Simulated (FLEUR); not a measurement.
## Pb: 7 runs along one coordinate

System: Pb (Fm-3m, 1 atom in the cell).
Method: Kohn-Sham DFT of a periodic cell, PBE, all-electron, no spin polarisation (FLEUR MaX-R8.1 (later development tree)).

The 7 runs differ only in the geometry, by an even scaling of the cell at fixed fractional positions. The structure derives from an entry of the Crystallography Open Database.

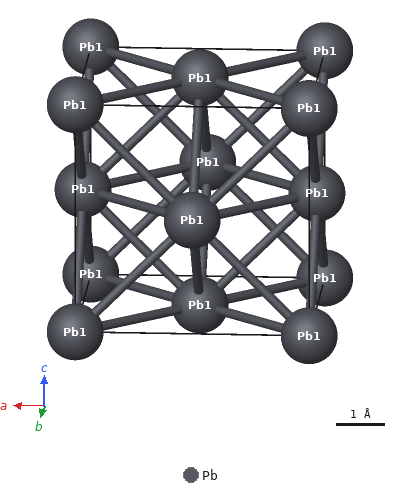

Figure 1. The structure of run 4 (ball-and-stick view of the cell 4 times as large as that of the calculation, set on its symmetry axes, seen at an oblique angle; atoms are numbered from 1 in the order of the input).

### Input of run 4
```
<?xml version="1.0" encoding="UTF-8" standalone="no"?>
<fleurInput fleurInputVersion="0.39">
   <comment>
      Pb                                                                                                  
   </comment>
   <calculationSetup>
      <cutoffs Kmax="4.1" Gmax="12.7" GmaxXC="12.7" numbands="0"/>
      <scfLoop itmax="60" minDistance="0.00001" maxIterBroyd="15" imix="Anderson" alpha="0.05" precondParam="0.0" spinf="2.0" sdNocoIR="T"/>
      <coreElectrons ctail="T" frcor="F" kcrel="0" coretail_lmax="0"/>
      <xcFunctional name="pbe" relativisticCorrections="F"/>
      <magnetism jspins="1"/>
      <soc l_soc="F" theta="0.0" phi="0.0" spav="F"/>
      <expertModes spex="0" secvar="F"/>
      <geometryOptimization l_f="T" forcealpha="1.0" forcemix="BFGS" epsdisp="0.0005" epsforce="0.0002"/>
      <ldaU l_linMix="F" mixParam="0.05" spinf="1.0"/>
   </calculationSetup>
   <cell>
      <bzIntegration valenceElectrons="20.0" mode="hist" fermiSmearingEnergy="0.00183747">
         <kPointListSelection listName="default-1"/>
         <!-- k-points included here -->
         <xi:include xmlns:xi="http://www.w3.org/2001/XInclude" href="kpts.xml"> </xi:include>
      </bzIntegration>
      <!-- symmetry operations included here -->
      <xi:include xmlns:xi="http://www.w3.org/2001/XInclude" href="sym.xml"> </xi:include>
      <bulkLattice scale="1.0">
         <bravaisMatrix>
            <row-1>    0.0000000000000000     4.6771099529074922     4.6771099529074922</row-1>
            <row-2>    4.6771099529074922     0.0000000000000000     4.6771099529074922</row-2>
            <row-3>    4.6771099529074922     4.6771099529074922     0.0000000000000000</row-3>
         </bravaisMatrix>
      </bulkLattice>
   </cell>
   <atomSpecies>
      <species name="Lead (Pb)" element="Pb" atomicNumber="82">
         <mtSphere radius="2.66" gridPoints="879" logIncrement="0.015"/>
         <atomicCutoffs lmax="11" lnonsphr="8"/>
         <electronConfig flipSpins="F">
            <coreConfig>(1s1/2) (2s1/2) (2p1/2) (2p3/2) (3s1/2) (3p1/2) (3p3/2) (4s1/2) (3d3/2) (3d5/2) (4p1/2) (4p3/2) (4d3/2) (4d5/2) (4f5/2) (4f7/2) (5s1/2)</coreConfig>
            <valenceConfig>(5p1/2) (5p3/2) (6s1/2) (5d3/2) (5d5/2) (6p1/2) (6p3/2)</valenceConfig>
            <stateOccupation state="(6p1/2)" spinUp="0.333333" spinDown="0.333333"/>
            <stateOccupation state="(6p3/2)" spinUp="0.666667" spinDown="0.666667"/>
         </electronConfig>
         <energyParameters s="6" p="6" d="5" f="5"/>
         <lo type="SCLO" l="1" n="5" eDeriv="0"/>
         <lo type="SCLO" l="1" n="5" eDeriv="1"/>
         <lo type="SCLO" l="0" n="6" eDeriv="2"/>
         <lo type="SCLO" l="2" n="5" eDeriv="2"/>
         <lo type="SCLO" l="3" n="5" eDeriv="2"/>
      </species>
   </atomSpecies>
   <atomGroups>
      <atomGroup species="Lead (Pb)">
         <relPos label="                   1">.0000000000 .0000000000 .0000000000</relPos>
         <force calculate="T" relaxXYZ="TTT"/>
      </atomGroup>
   </atomGroups>
   <output dos="F" band="F" slice="F">
      <checks vchk="F" cdinf="F"/>
      <bandDOS minEnergy="-.5*Htr" maxEnergy="0.5*Htr" sigma="0.015" storeEVData="T"/>
      <vacuumDOS vacdos="F" integ="F" star="F" nstars="0" locx1="0.0" locy1="0.0" locx2="0.0" locy2="0.0" nstm="0" tworkf="0.0"/>
      <unfoldingBand unfoldBand="F" supercellX="1" supercellY="1" supercellZ="1"/>
      <plotting iplot="0" polar="F">
         <plot TwoD="T" vec1="  1.0  0.0  0.0" vec2="  0.0  1.0  0.0" vec3="  0.0  0.0  1.0" zero="  0.0  0.0  0.0" file="plot"/>
      </plotting>
      <chargeDensitySlicing numkpt="0" minEigenval="0.0" maxEigenval="0.0" nnne="0" pallst="F"/>
      <specialOutput eonly="F"/>
      <moessbauerParams electricFieldGradient="T" isomerShift="T" coreHyperfine="T" valenceHyperfine="T"/>
      <magneticCircularDichroism mcd="F" energyLo="-10.0" energyUp="0.0"/>
   </output>
  <!-- We include the file relax.xml here to enable relaxations (see documentation) -->
  <xi:include xmlns:xi="http://www.w3.org/2001/XInclude" href="relax.xml"> <xi:fallback/> </xi:include>
</fleurInput>
```

Command:
```bash
inpgen -f crystal.txt -profile fastHighL; fleur_MPI
```

Run 3 has the same physical settings and fractional positions; its lattice vectors (Å) are:
```
   0.000000    2.458409    2.458409
   2.458409    0.000000    2.458409
   2.458409    2.458409    0.000000
```

### Results, with one run withheld

| run | volume per atom (Å³) | free energy per atom, from the lowest run given (meV) |
| --- | --- | --- |
| 1 | 28.503 | 56.67 |
| 2 | 29.110 | 36.44 |
| 3 | 29.716 | ? |
| 4 | 30.323 | 10.46 |
| 5 | 30.929 | 3.61 |
| 6 | 31.535 | 0.20 |
| 7 | 32.142 | 0.00 |

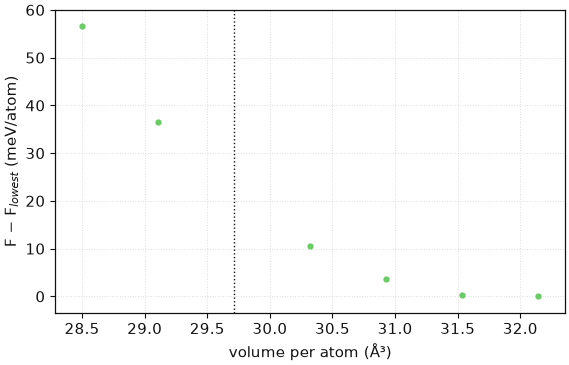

Figure 2. Free energy per atom of the runs given; the dotted line marks run 3.

Fit the runs given and predict run 3.

A cubic polynomial in V^(−2/3) (the Birch–Murnaghan form), fitted to the 6 runs given, misses them by at most 0.03 meV per atom. With x = V^(−2/3) − 0.10271 Å⁻², it reads F = 9.6496 + 6134 x + 9.6527e+05 x² + 5.1425e+06 x³ (meV per atom). At run 3 it gives 21.25 meV per atom, and the run itself gives 21.25. The fit has its minimum at 31.887 Å³ per atom, where V d²F/dV² gives 40.4 GPa: the bulk modulus at this level, since symmetry fixes the shape and the positions.

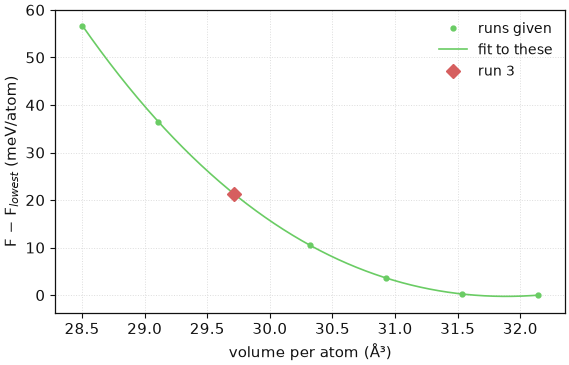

Figure 3. The fit and the withheld run.

### Output (run 3)
```
Welcome to FLEUR        (www.flapw.de)
      MaX-Release 8.1          (www.max-centre.eu)

 ========== k-point set info ==========
 Selected k-point list: default-1
 k-point list type: mesh
 9 x 9 x 9
 Number of k points: 35

 ------------Calculation Setup---------------------------
 Number of MPI-tasks      :            1
 Number of PE/node        :            1
 Number of OMP-threads    :            1
 Most efficient MPI parallelization for:
           1           5           7          35
 Additional eigenvalue parallelization possible
 Number of basis functions:          294
 Approximate size of matrices (H+S) per k-point:         0.001 GB
 --------------------------------------------------------

 Iteration:     1   Distance:      10.93922929 me/bohr^3

 Iteration:     2   Distance:      10.29541652 me/bohr^3

 Iteration:     3   Distance:       3.21941001 me/bohr^3

 Iteration:     4   Distance:       0.22877734 me/bohr^3

 Iteration:     5   Distance:       0.22876609 me/bohr^3

 Iteration:     6   Distance:       0.04610083 me/bohr^3

 Iteration:     7   Distance:       0.00248511 me/bohr^3

 Iteration:     8   Distance:       0.00237142 me/bohr^3

 Iteration:     9   Distance:       0.00024862 me/bohr^3

 Iteration:    10   Distance:       0.00007174 me/bohr^3

 Iteration:    11   Distance:       0.00000959 me/bohr^3

 ********************************************************************
 Run finished successfully
 Stop message:
   all done
 ********************************************************************
```

Notes: Spin–orbit coupling is left out, which matters for Pb.

Wall times: PBE equation of state (6 runs), 9.9 to 12 s each; PBE single point, 17 s. They ran on one thread of Arm Neoverse V2. Each time covers all that its run computed. The hosts were shared with other jobs, which can slow a run.
